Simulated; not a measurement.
Th4Os2Si5: geometry relaxation (part 1 of 3)

Th4Os2Si5 (defect cell, 11 atoms in the cell), computed with DFT PBE, scalar-relativistic, plane waves, PAW, no spin polarisation.

The structure derives from a Materials Project entry. It belongs to a series of runs on one base structure; here: one Si removed and a neighbour moved into its place, atoms relaxed.

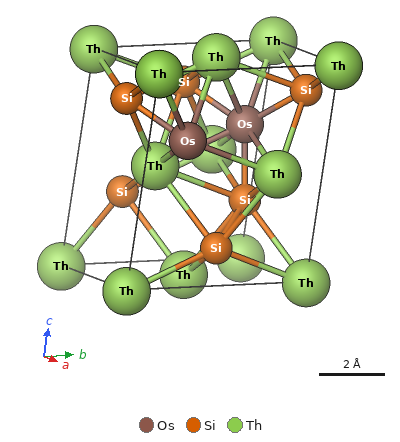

The structure as given in the input (ball-and-stick view of the reduced cell, seen slightly off an axis).

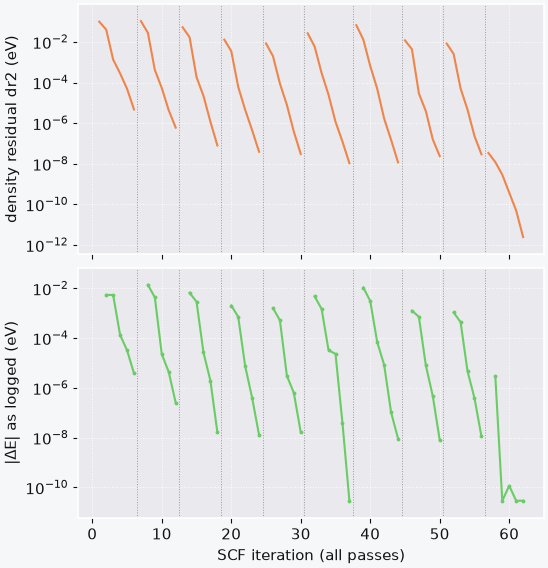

Convergence of the self-consistent field: density residual dr2 and size of the energy change against the SCF iteration. The dotted lines part the SCF passes of the relaxation: geometry steps, rejected trials and re-solves on a re-selected basis. The 10 passes take 6 to 7 iterations each, 62 in all.

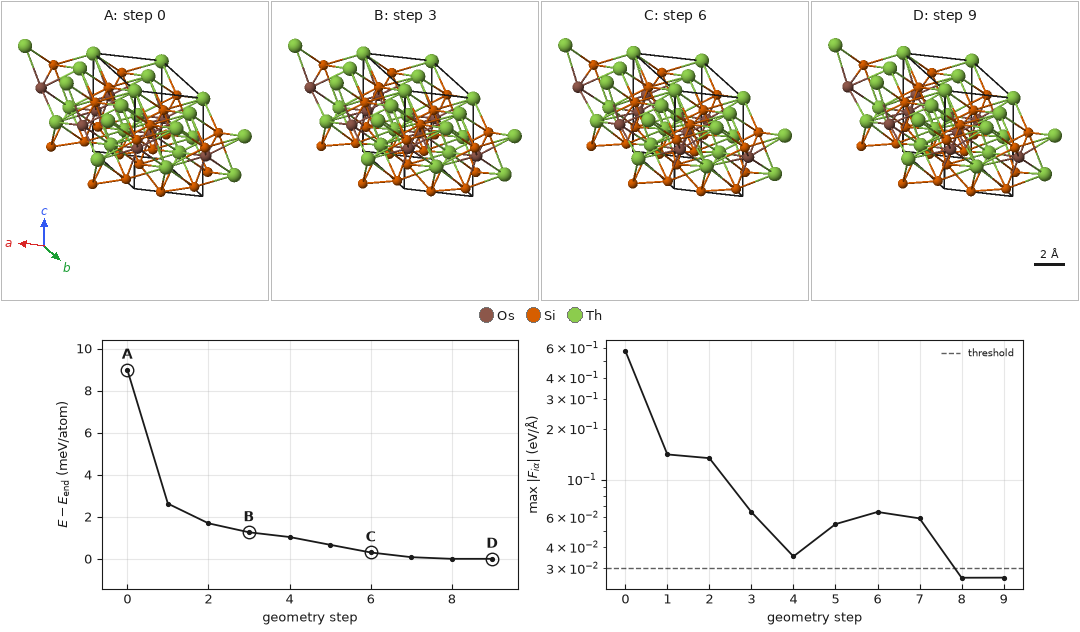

Frames of the relaxation (ball-and-stick view of the reduced cell, repeated 2 × 2 × 1, seen at an oblique angle) above the curves, on which the letters mark them (the first geometry is step 0 here and step 1 in the log).

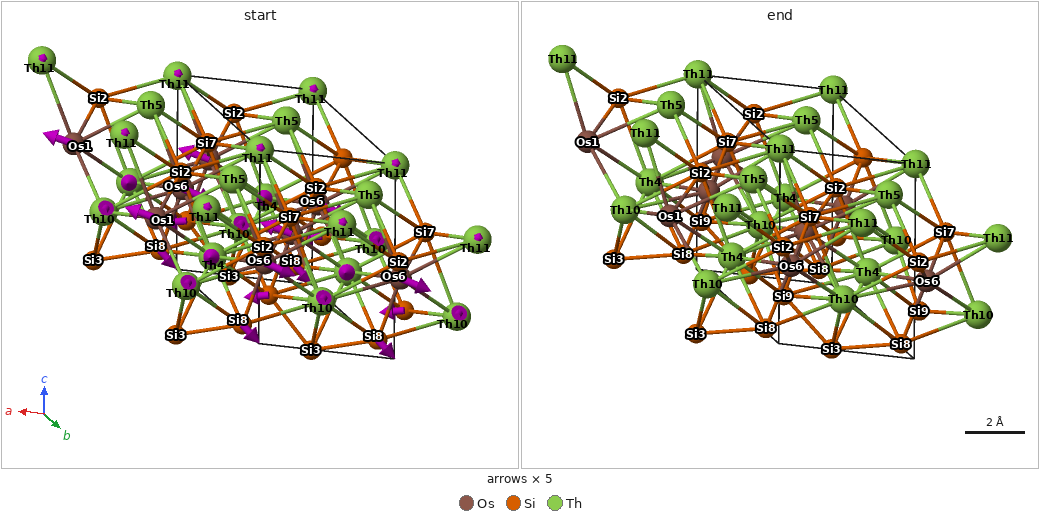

Before (left) and after (right) the relaxation, at one scale (ball-and-stick view of the reduced cell, repeated 2 × 2 × 1, seen at an oblique angle). The pink arrows give the displacements, magnified 5 times. The largest moves, 0.23 Å, are those of Os1 and Os6. By element the largest moves are Os 0.23 Å, Si 0.18 Å, Th 0.15 Å. The cell doesn't change. Distances before and after: Os1–Th5 3.118 → 3.283 Å, Si3–Th10 3.234 → 3.127 Å, Os1–Th11 3.118 → 3.020 Å, Si8–Th11 3.256 → 3.164 Å. Over 9 geometry steps the energy falls by 9.0 meV per atom. The largest force component goes from 0.57 to 0.026 eV/Å. (Atoms are counted from 1 in the order of the input.)

The input that produced these results follows, with the program's output.

**Input file**
```yaml
crystal:
  lattice:
    - [-2.0422122172, 2.1117216498, 7.2098463818]
    - [2.0422122172, -2.1117216498, 7.2098463818]
    - [4.0844244343, 4.2234432996, -14.4196927636]
  atoms:
    - { symbol: Os, position: [0.1663707275, 0.6663707275, 0.25] }
    - { symbol: Si, position: [0.5832063952, 0.5832063952, 0.0] }
    - { symbol: Si, position: [0.4181422643, 0.4181422643, 0.5] }
    - { symbol: Th, position: [0.7482531716, 0.2482531716, 0.25] }
    - { symbol: Th, position: [0.0029527422, 0.0029527422, 0.5] }
    - { symbol: Os, position: [0.1663707275, 0.6663707275, 0.75] }
    - { symbol: Si, position: [0.5832063952, 0.5832063952, 0.5] }
    - { symbol: Si, position: [0.3310726989, 0.8310726989, 0.75] }
    - { symbol: Si, position: [0.3310726989, 0.8310726989, 1.25] }
    - { symbol: Th, position: [0.7482531716, 0.2482531716, 0.75] }
    - { symbol: Th, position: [0.0029527422, 0.0029527422, 1.0] }
basis:
  ecutwfc: 420
  ecutrho_ratio: 4
kpoints:
  mp_grid: { grid: [4, 4, 4] }
hamiltonian:
  xc: pbe
scf:
  occupations: { method: gaussian, width: 0.05 }
output:
  forces: true
  stress: true
  eigenvalues: true
relax:
  f_tol: 0.03
  max_steps: 30
```

Command:
```bash
dft run input.yaml --threads 8 --pin off --max-ram 12288MiB --backend cpu --events-out ev --progress --plain --runs-dir out
```

**What the program printed**
```
Warning: output.stress: scf.convergence.dr2_threshold = 1e-7 eV (the SCF's general default) is looser than the 1.1e-9 eV advised for a printed stress (1e-10 eV for each atom of the cell: 11). What an SCF threshold leaves in a stress goes as its square root, and in the free energy as the threshold itself, and one threshold admits the most on a small cell: of the crystals measured, under no hybrid functional and no lock of the moments, on runs that ended without the residual-converged pass, on stresses that held no estimate of that error, the worst erred by over 100 MPa in a component at 1e-7 eV an atom and by under 5 at 1e-10. Every solve of this run answers to scf.convergence.dr2_threshold, and the tensor of one is reported: a single SCF on the reported geometry and on this run's grids (its basis.xc_grid and basis.ecutrho_ratio typed), with scf.convergence.dr2_threshold at 1.1e-9 eV or tighter, prints it and tightens no other solve. Else set scf.convergence.dr2_threshold to 1.1e-9 eV or tighter. The threshold is an SCF's pass mark: one that does not reach it within its budget of iterations ends unconverged, or closes short of it on a stop that the run arms, and scf.convergence.dr2_threshold's page says what that costs each kind of run
basis.fft_grid_basis auto: the FFT boxes are laid along the combinations [[1, 1, 1], [0, 1, 0], [-1, 1, 0]] of the cell's own vectors, 5.875, 7.785 and 5.875 Å long. The dense box has 40×54×40 points. Along the cell's own vectors, as sized, it would have 54×54×108, 3.65 times as many. Of the 2 symmetry operations that the crystal satisfies within crystal.symmetry.tolerance (time reversal apart; of a slab, those that keep its plane) the dense box along the cell's own vectors carries 2, and the one as laid loses 1 of those. basis.fft_grid_basis: typed keeps the cell's own vectors: state it where this run's energies or levels are differenced outside the engine with another run's, or held beside a run that keeps those vectors.
Engine: dft, aarch64-unknown-linux-gnu
Pseudopotentials: kind: paw
Pseudopotential: Os, paw, valence charge 16, recommended cutoff 420 eV (normal), Os.paw
Pseudopotential: Si, paw, valence charge 4, recommended cutoff 420 eV (normal), Si.paw
Pseudopotential: Th, paw, valence charge 12, recommended cutoff 420 eV (normal), Th.paw
Functional definition: PBE
  parameter kappa = 0.804
  parameter beta = 0.06672455060314922
  exchange = pbe_x(kappa = kappa, mu = beta*pi^2/3)
  correlation = pbe_c(beta = beta)
Crystal: 11 atoms, lattice volume = 248.745 Å³
Basis set: ecut = 420 eV, 4845 PW (Γ), FFT grids on a1+a2+a3, a2, −a1+a2, exchange–correlation on 80×108×80 points (8 copies of the dense FFT grid, shifted against one another)
Bands: 61, of which v1, the nominal top of the filled ones, is band 50 counted from 1 (49 counted from 0)
Symmetry: 2 space group operations
Space group: C2 (ITA 5), of the structure as read, at distance tolerance 6.3e-5 Å
k-points: 24 of 64 (time reversal used)
Non-local potential: Os, projectors of the file, l = 0: 3, l = 1: 2, l = 2: 2, l = 3: 1
Non-local potential: Si, projectors of the file, l = 0: 2, l = 1: 2, l = 2: 2
Non-local potential: Th, projectors of the file, l = 0: 3, l = 1: 2, l = 2: 2, l = 3: 3
PAW form: soft (Blöchl's): semilocal exchange-correlation on the pseudo side does not see the compensation charge
PAW one-centre angular grid: Os, 590 points (default); XC on 64 Gauss nodes
PAW one-centre angular grid: Si, 110 points (default); XC on 64 Gauss nodes
PAW one-centre angular grid: Th, 590 points (default); XC on 64 Gauss nodes
Initial density: superposition of atomic densities (neutral atoms: chi_scale 0, normalization atom), corrected by the library's trained network
Initial wavefunctions: pseudopotential atomic-orbital guess
Functional: x = pbe(κ = 0.804, μ = 0.2195149727645171), c = pbe(β = 0.06672455060314922)
SCF iter   1: F=—  HF=-78889.469466 eV  |F-HF|=—  |Δ(HF+E_count)|=         —  Δρ=4.83e-3  dr2=9.88e-2  ethr=1.77e-3  ⟨swp⟩=7.3  Hψ=6541  notcnv=0
preconditioner: auto → Kerker (q_TF=auto, 2.344 Å⁻¹)  [metal: Δε(μ)=0.014 eV  Ē_g=9.019 eV  σ=0.050 eV  W_gap=0.15  n_scr=50 (ndim 8)  ℏωp=20.5 eV  f_vac=0.000  D(μ)=10.33/eV (n_scr^D=88)]
SCF iter   2: F=—  HF=-78889.463948 eV  |F-HF|=—  |Δ(HF+E_count)|=   5.52e-3  Δρ=2.85e-3  dr2=4.02e-2  ethr=9.88e-5  ⟨swp⟩=2.6  Hψ=1917  notcnv=0  defer=93
SCF iter   3: F=—  HF=-78889.458510 eV  |F-HF|=—  |Δ(HF+E_count)|=   5.44e-3  Δρ=5.32e-4  dr2=1.35e-3  ethr=4.02e-5  ⟨swp⟩=2.0  Hψ=2013  notcnv=0  defer=93
SCF iter   4: F=—  HF=-78889.458374 eV  |F-HF|=—  |Δ(HF+E_count)|=   1.35e-4  Δρ=2.27e-4  dr2=2.82e-4  ethr=1.35e-6  ⟨swp⟩=2.0  Hψ=2030  notcnv=0  defer=93
SCF iter   5: F=—  HF=-78889.458342 eV  |F-HF|=—  |Δ(HF+E_count)|=   3.27e-5  Δρ=9.10e-5  dr2=4.93e-5  ethr=2.82e-7  ⟨swp⟩=2.0  Hψ=1821  notcnv=0  defer=94
SCF iter   6: F=-78889.458336 eV  HF=-78889.458338 eV  |F-HF|=1.80e-6  |Δ(HF+E_count)|=   3.88e-6  Δρ=2.68e-5  dr2=4.73e-6  ethr=2.25e-8  ⟨swp⟩=16.3  Hψ=6753  notcnv=0
SCF 1 converged in 6 iterations: F = -78889.458336 eV  dr2 = 4.73e-6
  greatest PAW one-centre occupation: 1.000 electrons in one spin orbital (limit 2), on the Os atom at site 5 (counted from 0), in its partial waves of l = 0
relax step   1: F+E_penalty+E_count = -78889.45833588 eV  Δ(F+E_penalty+E_count) = +0.000e0 eV  max|allowed force component| = 5.749e-1 eV/Å  Δτ_max = 0.0000 Å  (6 SCF iters, dr2 threshold 2.25e-5 eV, accepted)
Initial density: handed on by an earlier stage of this run
Initial wavefunctions: those handed on with the density
iter 1 solved again at ethr=1.07e-4 eV; its pass at ethr=3.10e-3 eV (dr2=1.07e-1 eV) is discarded
SCF iter   1: F=—  HF=-78889.546752 eV  |F-HF|=—  |Δ(HF+E_count)|=         —  Δρ=4.02e-3  dr2=1.05e-1  ethr=1.07e-4  ⟨swp⟩=1.4  Hψ=4683  notcnv=0  defer=90
preconditioner: auto → Kerker (q_TF=auto, 2.344 Å⁻¹)  [metal: Δε(μ)=0.034 eV  Ē_g=9.010 eV  σ=0.050 eV  W_gap=0.36  n_scr=50 (ndim 8)  ℏωp=20.5 eV  f_vac=0.000  D(μ)=9.88/eV (n_scr^D=84)]
SCF iter   2: F=—  HF=-78889.532752 eV  |F-HF|=—  |Δ(HF+E_count)|=   1.40e-2  Δρ=2.13e-3  dr2=2.79e-2  ethr=1.05e-4  ⟨swp⟩=1.2  Hψ=1380  notcnv=0  defer=90
SCF iter   3: F=—  HF=-78889.528381 eV  |F-HF|=—  |Δ(HF+E_count)|=   4.37e-3  Δρ=3.20e-4  dr2=4.15e-4  ethr=2.79e-5  ⟨swp⟩=2.0  Hψ=1885  notcnv=0  defer=90
SCF iter   4: F=—  HF=-78889.528359 eV  |F-HF|=—  |Δ(HF+E_count)|=   2.27e-5  Δρ=1.05e-4  dr2=5.35e-5  ethr=4.15e-7  ⟨swp⟩=2.2  Hψ=2431  notcnv=0  defer=90
iter 5 did not close the SCF: its close was put off for the readings that it lacked (scf_convergence_deferred on its scf_iter line)
SCF iter   5: F=-78889.528352 eV  HF=-78889.528354 eV  |F-HF|=2.35e-6  |Δ(HF+E_count)|=   4.37e-6  Δρ=2.67e-5  dr2=4.28e-6  ethr=5.35e-8  ⟨swp⟩=2.0  Hψ=1834  notcnv=0  defer=90
SCF iter   6: F=-78889.528354 eV  HF=-78889.528354 eV  |F-HF|=3.36e-7  |Δ(HF+E_count)|=   2.55e-7  Δρ=1.03e-5  dr2=6.05e-7  ethr=4.28e-9  ⟨swp⟩=15.1  Hψ=6907  notcnv=0
SCF 2 converged in 6 iterations: F = -78889.528354 eV  dr2 = 6.05e-7
relax step   2: F+E_penalty+E_count = -78889.52835371 eV  Δ(F+E_penalty+E_count) = -7.002e-2 eV  max|allowed force component| = 1.407e-1 eV/Å  Δτ_max = 0.0826 Å  (6 SCF iters, dr2 threshold 2.07e-5 eV, accepted)
SCF iter   1: F=—  HF=-78889.548284 eV  |F-HF|=—  |Δ(HF+E_count)|=         —  Δρ=2.97e-3  dr2=5.26e-2  ethr=5.19e-4  ⟨swp⟩=5.2  Hψ=3208  notcnv=0  defer=90
preconditioner: auto → Kerker (q_TF=auto, 2.344 Å⁻¹)  [metal: Δε(μ)=0.024 eV  Ē_g=9.017 eV  σ=0.050 eV  W_gap=0.26  n_scr=50 (ndim 8)  ℏωp=20.5 eV  f_vac=0.000  D(μ)=8.28/eV (n_scr^D=62)]
SCF iter   2: F=—  HF=-78889.541590 eV  |F-HF|=—  |Δ(HF+E_count)|=   6.69e-3  Δρ=1.62e-3  dr2=1.69e-2  ethr=5.26e-5  ⟨swp⟩=1.0  Hψ=1704  notcnv=0  defer=90
SCF iter   3: F=—  HF=-78889.538675 eV  |F-HF|=—  |Δ(HF+E_count)|=   2.92e-3  Δρ=2.17e-4  dr2=1.84e-4  ethr=1.69e-5  ⟨swp⟩=2.0  Hψ=1898  notcnv=0  defer=90
SCF iter   4: F=—  HF=-78889.538648 eV  |F-HF|=—  |Δ(HF+E_count)|=   2.66e-5  Δρ=7.08e-5  dr2=2.20e-5  ethr=1.84e-7  ⟨swp⟩=2.0  Hψ=2448  notcnv=0  defer=90
iter 5 did not close the SCF: its close was put off for the readings that it lacked (scf_convergence_deferred on its scf_iter line)
SCF iter   5: F=-78889.538646 eV  HF=-78889.538647 eV  |F-HF|=2.05e-7  |Δ(HF+E_count)|=   1.93e-6  Δρ=1.71e-5  dr2=1.17e-6  ethr=2.20e-8  ⟨swp⟩=2.3  Hψ=1936  notcnv=0  defer=90
SCF iter   6: F=-78889.538647 eV  HF=-78889.538647 eV  |F-HF|=2.13e-8  |Δ(HF+E_count)|=   1.64e-8  Δρ=4.56e-6  dr2=7.97e-8  ethr=1.17e-9  ⟨swp⟩=15.3  Hψ=7493  notcnv=0
SCF 3 converged in 6 iterations: F = -78889.538647 eV  dr2 = 7.97e-8
relax step   3: F+E_penalty+E_count = -78889.53864655 eV  Δ(F+E_penalty+E_count) = -1.029e-2 eV  max|allowed force component| = 1.337e-1 eV/Å  Δτ_max = 0.0498 Å  (6 SCF iters, dr2 threshold 1.24e-6 eV, accepted)
```

The PBE relaxation behind this (11 atoms in its input) took 46 s on 8 threads of Arm Neoverse V2, with a peak memory of 1.1 GiB. The host was shared, so the time is rough. The program was a development build.
